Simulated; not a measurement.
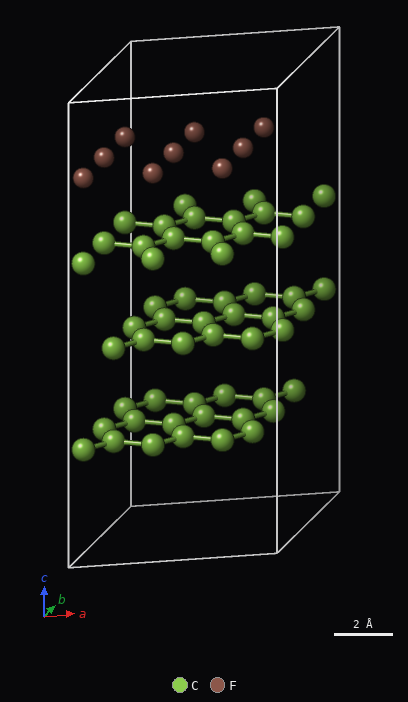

Figure 1. The input geometry (ball-and-stick view of the 3 × 3 repeat of the cell, with the vacuum cut short, seen slightly off an axis).

## Single-point calculation of C6F (part 1 of 2)

System: C6F (slab, 7 atoms in the cell).
Method: DFT PBE+D3(BJ), scalar-relativistic, plane waves, PAW, spin-polarised.

The structure derives from a Materials Project entry. It belongs to a series of runs on one base structure; here: F lifted by +0.30 A from its best place. Figures and captions count atoms from 1; the log counts them from 0 in places.

The input
```yaml
crystal:
  lattice:
    - [2.4649373947, 0.0, 0.0]
    - [1.2324826697, 2.1346903356, 0.0]
    - [0.0, 0.0, 25.7486608086]
  atoms:
    - { symbol: C, position: [0.1656238016, 0.1656238016, 0.3301142558] }
    - { symbol: C, position: [0.4989565373, 0.4989565373, 0.3301441471] }
    - { symbol: C, position: [0.4979139711, 0.4979139711, 0.4611480831] }
    - { symbol: C, position: [0.8312467067, 0.8312467067, 0.4611779744] }
    - { symbol: C, position: [0.8302041406, 0.8302041406, 0.5921819104] }
    - { symbol: C, position: [0.1635368762, 0.1635368762, 0.5922118017] }
    - { symbol: F, position: [0.1635368762, 0.1635368762, 0.7125302182], spin: 1.0 }
basis:
  ecutwfc: 420
kpoints:
  mp_grid: { grid: [12, 12, 1] }
hamiltonian:
  xc: pbe
  dispersion: d3bj
scf:
  occupations: { method: gaussian, width: 0.05 }
output:
  forces: true
  stress: true
  eigenvalues: true
  populations: true
  write_density: true
  write_potential: true
  elf: true
  volumetric_format: npy
magnetization:
  spin_polarized: true
efield:
  axis: 3
  dipole_correction: true
  ramp_width: 0.04
```

Machine: 1 thread of AMD EPYC (Zen 3), 32 GiB of memory available, shared host.

Launched with:
```bash
dft run input.yaml --threads 1 --pin off --max-ram 2560MiB --backend cpu --events-out ev --progress --plain --runs-dir out
```

Output
```
Engine: dft, x86_64-unknown-linux-gnu
Pseudopotentials: kind: paw
Pseudopotential: C, paw, valence charge 4, recommended cutoff 420 eV (normal), C.paw
Pseudopotential: F, paw, valence charge 7, recommended cutoff 420 eV (normal), F.paw
Functional definition: PBE
  parameter kappa = 0.804
  parameter beta = 0.06672455060314922
  exchange = pbe_x(kappa = kappa, mu = beta*pi^2/3)
  correlation = pbe_c(beta = beta)
Crystal: 7 atoms, lattice volume = 135.486 Å³
Basis set: ecut = 420 eV, 2553 PW (Γ), exchange–correlation on 36×36×360 points (8 copies of the dense FFT grid, shifted against one another)
Bands: 23, of which v1, the nominal top of the filled ones, is band 16 counted from 1 (15 counted from 0)
Symmetry: 2 space group operations
k-points: 43 of 144 (time reversal used)
Non-local potential: C, projectors of the file, l = 0: 2, l = 1: 2, l = 2: 1
Non-local potential: F, projectors of the file, l = 0: 2, l = 1: 2, l = 2: 1
PAW form: soft (Blöchl's): semilocal exchange-correlation on the pseudo side does not see the compensation charge
PAW one-centre angular grid: C, 110 points (default); XC on 64 Gauss nodes
PAW one-centre angular grid: F, 110 points (default); XC on 64 Gauss nodes
Starting moments: Σ|m| = 1 μB on 1 of 7 sites
Initial wavefunctions: pseudopotential atomic-orbital guess
Functional: x = pbe(κ = 0.804, μ = 0.2195149727645171), c = pbe(β = 0.06672455060314922)
SCF iter   1: F=—  HF=-2314.629768 eV  |F-HF|=—  |Δ(HF+E_count)|=         —  Δρ=4.69e-2 (↑4.04e-2 ↓4.69e-2)  dr2=1.09e1  dr2_m=1.66e-1  M=0.710 μB ∫|m|=0.737 μB  β_m=0.30  ethr=3.10e-3  p=0.000 e·Å  D=4.51e-7 V/Å  ΔV_dip=-0.00 eV  dr2_dipole=2.56e0  V_vac-E_F(+/−)=9.55/9.55 eV  ⟨swp⟩=7.9  Hψ=11304  notcnv=0
efield: sawtooth ramp at fractional position 0.0013 (placed from the atoms, in the widest stretch of the axis that holds none; the zero of the levels goes with the place), width 0.0400; the density the first Hamiltonian is built on has a dipole p = 0.000 e·Å; the dipole correction subtracts the counter field D = 4.51e-7 V/Å, which shifts the + side's vacuum level by -0.00 eV against the − side's; the planar-averaged density in the ramp window peaks in size at 7.8e-7 e/Å³
preconditioner: auto → LDOS  [metal: Δε(μ)=0.023 eV  Ē_g=16.056 eV  σ=0.050 eV  W_gap=0.25  n_scr=16 (ndim 8)  ℏωp=17.8 eV  f_vac=0.492  D(μ)=2.65/eV (n_scr^D=14)]
spin=Collinear: LDOS preconditioning applied to the charge; magnetization (m = ρ↑ − ρ↓) channel mixes plain (no charge-response kernel on spin).
SCF iter   2: F=—  HF=-2312.860042 eV  |F-HF|=—  |Δ(HF+E_count)|=    1.77e0  Δρ=3.10e-2 (↑2.66e-2 ↓3.10e-2)  dr2=5.60e0  dr2_m=8.44e-2  M=0.739 μB ∫|m|=0.766 μB  β_m=0.30  ethr=3.10e-3  p=-0.037 e·Å  D=-4.94e-2 V/Å  ΔV_dip=1.27 eV  dr2_dipole=1.70e0  V_vac-E_F(+/−)=9.78/8.51 eV  ⟨swp⟩=2.4  Hψ=4239  notcnv=0  defer=159  κ⁻¹=1.0e0(r=1)
SCF iter   3: F=—  HF=-2311.516375 eV  |F-HF|=—  |Δ(HF+E_count)|=    1.34e0  Δρ=1.22e-2 (↑1.22e-2 ↓8.62e-3)  dr2=7.28e-1  dr2_m=5.44e-2  M=0.810 μB ∫|m|=0.837 μB  β_m=0.30  ethr=3.10e-3  p=-0.131 e·Å  D=-1.75e-1 V/Å  ΔV_dip=4.51 eV  dr2_dipole=3.67e-1  V_vac-E_F(+/−)=10.32/5.81 eV  ⟨swp⟩=4.6  Hψ=5833  notcnv=0  defer=209  κ⁻¹=1.5e-3(r=2)
SCF iter   4: F=—  HF=-2311.554178 eV  |F-HF|=—  |Δ(HF+E_count)|=   3.78e-2  Δρ=9.02e-3 (↑9.02e-3 ↓7.43e-3)  dr2=1.37e-1  dr2_m=6.73e-2  M=0.922 μB ∫|m|=0.937 μB  β_m=1.00  ethr=2.35e-3  p=-0.157 e·Å  D=-2.09e-1 V/Å  ΔV_dip=5.39 eV  dr2_dipole=5.21e-2  V_vac-E_F(+/−)=10.46/5.07 eV  ⟨swp⟩=2.6  Hψ=3068  notcnv=0  defer=206  κ⁻¹=1.3e-3(r=3)
SCF iter   5: F=—  HF=-2311.561628 eV  |F-HF|=—  |Δ(HF+E_count)|=   7.45e-3  Δρ=3.48e-3 (↑2.31e-3 ↓3.48e-3)  dr2=7.66e-2  dr2_m=5.99e-3  M=0.957 μB ∫|m|=0.975 μB  β_m=1.00  ethr=4.41e-4  p=-0.166 e·Å  D=-2.22e-1 V/Å  ΔV_dip=5.71 eV  dr2_dipole=4.54e-5  V_vac-E_F(+/−)=10.47/4.76 eV  ⟨swp⟩=3.1  Hψ=3733  notcnv=0  defer=208  κ⁻¹=1.3e-3(r=4)
SCF iter   6: F=—  HF=-2311.555006 eV  |F-HF|=—  |Δ(HF+E_count)|=   6.62e-3  Δρ=1.74e-3 (↑1.74e-3 ↓1.54e-3)  dr2=1.45e-2  dr2_m=1.48e-4  M=0.947 μB ∫|m|=0.968 μB  β_m=1.20  ethr=2.47e-4  p=-0.173 e·Å  D=-2.31e-1 V/Å  ΔV_dip=5.94 eV  dr2_dipole=3.80e-6  V_vac-E_F(+/−)=10.35/4.41 eV  ⟨swp⟩=3.6  Hψ=3333  notcnv=0  defer=217
Mixer restart at iter 6: flushing history
spin-set hold released at iteration 6 (site moments contracting): the magnetisation degrees of freedom join the quasi-Newton model from the next iteration; the mixer history was flushed
SCF iter   7: F=—  HF=-2311.566059 eV  |F-HF|=—  |Δ(HF+E_count)|=   1.11e-2  Δρ=1.40e-3 (↑1.17e-3 ↓1.40e-3)  dr2=1.28e-2  dr2_m=6.50e-5  M=0.949 μB ∫|m|=0.970 μB  β_m=0.59  ethr=4.69e-5  p=-0.173 e·Å  D=-2.32e-1 V/Å  ΔV_dip=5.97 eV  dr2_dipole=2.02e-4  V_vac-E_F(+/−)=10.35/4.38 eV  ⟨swp⟩=2.0  Hψ=2117  notcnv=0  defer=210
density mixer auto → msr1: a metal under ldos (density of states about μ 0.58 of a free-electron gas's, 16 screened modes)
SCF iter   8: F=—  HF=-2311.576411 eV  |F-HF|=—  |Δ(HF+E_count)|=   1.04e-2  Δρ=1.62e-3 (↑6.12e-4 ↓1.62e-3)  dr2=2.24e-2  dr2_m=4.65e-4  M=0.955 μB ∫|m|=0.977 μB  β_m=0.80  ethr=4.12e-5  p=-0.175 e·Å  D=-2.34e-1 V/Å  ΔV_dip=6.02 eV  dr2_dipole=5.11e-3  V_vac-E_F(+/−)=10.34/4.32 eV  ⟨swp⟩=2.7  Hψ=2360  notcnv=0  defer=210
SCF iter   9: F=—  HF=-2311.577294 eV  |F-HF|=—  |Δ(HF+E_count)|=   8.83e-4  Δρ=1.35e-3 (↑6.43e-4 ↓1.35e-3)  dr2=2.41e-2  dr2_m=2.02e-4  M=0.958 μB ∫|m|=0.980 μB  β_m=0.90  ethr=4.12e-5  p=-0.175 e·Å  D=-2.34e-1 V/Å  ΔV_dip=6.03 eV  dr2_dipole=7.56e-3  V_vac-E_F(+/−)=10.33/4.29 eV  ⟨swp⟩=1.7  Hψ=1944  notcnv=0  defer=210
SCF iter  10: F=—  HF=-2311.577978 eV  |F-HF|=—  |Δ(HF+E_count)|=   6.84e-4  Δρ=1.01e-3 (↑9.56e-4 ↓1.01e-3)  dr2=4.19e-3  dr2_m=1.74e-4  M=0.952 μB ∫|m|=0.974 μB  β_m=0.70  ethr=4.12e-5  p=-0.174 e·Å  D=-2.32e-1 V/Å  ΔV_dip=5.98 eV  dr2_dipole=8.82e-5  V_vac-E_F(+/−)=10.29/4.31 eV  ⟨swp⟩=2.1  Hψ=2640  notcnv=0  defer=210
SCF iter  11: F=—  HF=-2311.576963 eV  |F-HF|=—  |Δ(HF+E_count)|=   1.02e-3  Δρ=3.75e-4 (↑2.03e-4 ↓3.75e-4)  dr2=4.34e-4  dr2_m=7.91e-5  M=0.952 μB ∫|m|=0.974 μB  β_m=0.85  ethr=1.35e-5  p=-0.174 e·Å  D=-2.33e-1 V/Å  ΔV_dip=5.99 eV  dr2_dipole=1.57e-4  V_vac-E_F(+/−)=10.30/4.30 eV  ⟨swp⟩=2.1  Hψ=3236  notcnv=0  defer=209
SCF iter  12: F=—  HF=-2311.577009 eV  |F-HF|=—  |Δ(HF+E_count)|=   4.59e-5  Δρ=1.44e-4 (↑7.10e-5 ↓1.44e-4)  dr2=3.54e-5  dr2_m=9.31e-6  M=0.954 μB ∫|m|=0.976 μB  β_m=0.84  ethr=1.40e-6  p=-0.175 e·Å  D=-2.34e-1 V/Å  ΔV_dip=6.02 eV  dr2_dipole=1.84e-6  V_vac-E_F(+/−)=10.32/4.30 eV  ⟨swp⟩=2.6  Hψ=2980  notcnv=0  defer=198
SCF iter  13: F=—  HF=-2311.577017 eV  |F-HF|=—  |Δ(HF+E_count)|=   8.35e-6  Δρ=6.36e-5 (↑4.73e-5 ↓6.36e-5)  dr2=1.68e-5  dr2_m=9.98e-7  M=0.954 μB ∫|m|=0.976 μB  β_m=0.71  ethr=1.14e-7  p=-0.175 e·Å  D=-2.34e-1 V/Å  ΔV_dip=6.02 eV  dr2_dipole=2.28e-6  V_vac-E_F(+/−)=10.32/4.29 eV  ⟨swp⟩=2.0  Hψ=3115  notcnv=0  defer=198
SCF iter  14: F=—  HF=-2311.577015 eV  |F-HF|=—  |Δ(HF+E_count)|=   2.09e-6  Δρ=2.51e-5 (↑1.55e-5 ↓2.51e-5)  dr2=4.08e-6  dr2_m=2.48e-7  M=0.954 μB ∫|m|=0.977 μB  β_m=0.78  ethr=5.41e-8  p=-0.175 e·Å  D=-2.34e-1 V/Å  ΔV_dip=6.02 eV  dr2_dipole=6.05e-7  V_vac-E_F(+/−)=10.32/4.29 eV  ⟨swp⟩=2.0  Hψ=2775  notcnv=0  defer=198
SCF iter  15: F=—  HF=-2311.577015 eV  |F-HF|=—  |Δ(HF+E_count)|=   6.02e-7  Δρ=5.94e-6 (↑5.94e-6 ↓3.59e-6)  dr2=7.20e-7  dr2_m=8.32e-9  M=0.954 μB ∫|m|=0.977 μB  β_m=0.80  ethr=1.32e-8  p=-0.175 e·Å  D=-2.34e-1 V/Å  ΔV_dip=6.02 eV  dr2_dipole=8.82e-8  V_vac-E_F(+/−)=10.31/4.29 eV  ⟨swp⟩=1.9  Hψ=2300  notcnv=0  defer=198
SCF iter  16: F=—  HF=-2311.577016 eV  |F-HF|=—  |Δ(HF+E_count)|=   2.37e-7  Δρ=4.25e-6 (↑2.78e-6 ↓4.25e-6)  dr2=5.73e-8  dr2_m=5.48e-9  M=0.954 μB ∫|m|=0.977 μB  β_m=0.68  ethr=3.23e-10  p=-0.175 e·Å  D=-2.34e-1 V/Å  ΔV_dip=6.02 eV  dr2_dipole=4.05e-9  V_vac-E_F(+/−)=10.31/4.29 eV  ⟨swp⟩=22.4  Hψ=20195  notcnv=0
SCF iter  17: F=-2311.577016 eV  HF=-2311.577016 eV  |F-HF|=3.96e-8  |Δ(HF+E_count)|=   6.72e-8  Δρ=1.49e-6 (↑1.15e-6 ↓1.49e-6)  dr2=7.96e-9  dr2_m=1.36e-9  M=0.954 μB ∫|m|=0.977 μB  ethr=1.85e-10  p=-0.175 e·Å  D=-2.34e-1 V/Å  ΔV_dip=6.02 eV  dr2_dipole=8.05e-11  V_vac-E_F(+/−)=10.31/4.29 eV  ⟨swp⟩=12.6  Hψ=13598  notcnv=0
SCF 1 converged in 17 iterations: F = -2311.577016 eV  dr2 = 7.96e-9
  greatest PAW one-centre occupation: 0.943 electrons in one spin orbital (limit 2), on the F atom at site 6 (counted from 0), in its partial waves of l = 0
```

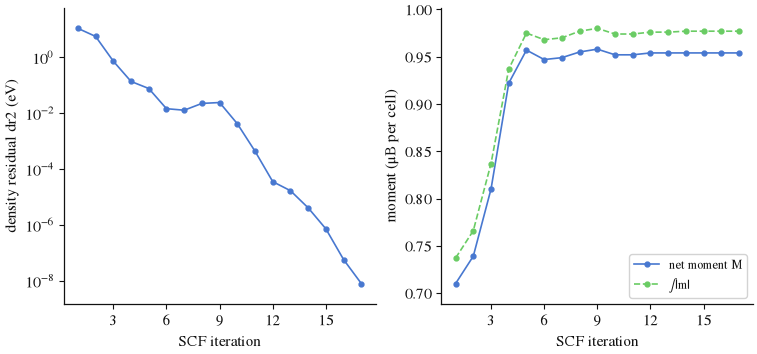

Figure 2. Convergence of the self-consistent field: density residual dr2 and magnetic moment against the SCF iteration. The residual falls almost steadily, with no more than small rises. The net moment goes from 0.7 to 1.0 μB per cell.

The PBE+D3(BJ) single point behind this (7 atoms in its input) took 57 s on one thread of AMD EPYC 7R43 (Zen 3). The machine was shared, so the time is rough. The program was a development build.
